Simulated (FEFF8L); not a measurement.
# TbFe₂Ge₂: extended fine structure at the Ge K edge

TbFe₂Ge₂ (space group I4/mmm, No. 139); a = 3.925 Å and c = 10.868 Å. The EXAFS of the Ge atoms was computed with FEFF from the structure: scattering paths within 5.1 Å, amplitude factor 1. Left: the oscillations, weighted by k². Right: the size of their Fourier transform over k from 3 to 14.5 1/Å. Ticks at the foot mark the neighbours' distances.

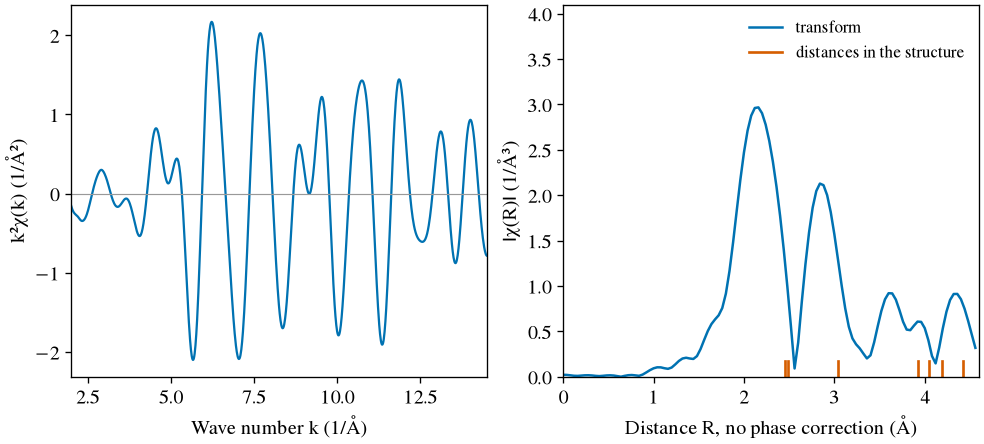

The transform's highest peak stands at 2.14 Å, 0.32 Å short of the nearest shell (four Fe at 2.45 Å and one Ge at 2.49 Å): without a phase correction peaks appear at too small a distance. Farther out follow four Tb at 3.04 Å, four Ge at 3.92 Å and four Ge at 4.04 Å. Thermal motion is put in for 77 K by a Debye model, whose Debye temperature of 280 K is assumed. As all pairs share one Debye temperature, stiff bonds come out too soft and soft ones too stiff. The cell is a computed one, so distances may differ a little from measured ones.

Wall times in the study that this comes from, which may hold more runs than are used here (FEFF8L, TbFe2Ge2, core hole full), all on 1 thread of Arm Neoverse V1, shared host:

| run | wall time |
| --- | --- |
| EXAFS paths | 16 s |
| EXAFS from stored paths | 0.05 s |

Each time is that of one step. Some steps read the files of earlier runs, which need not all be listed here.
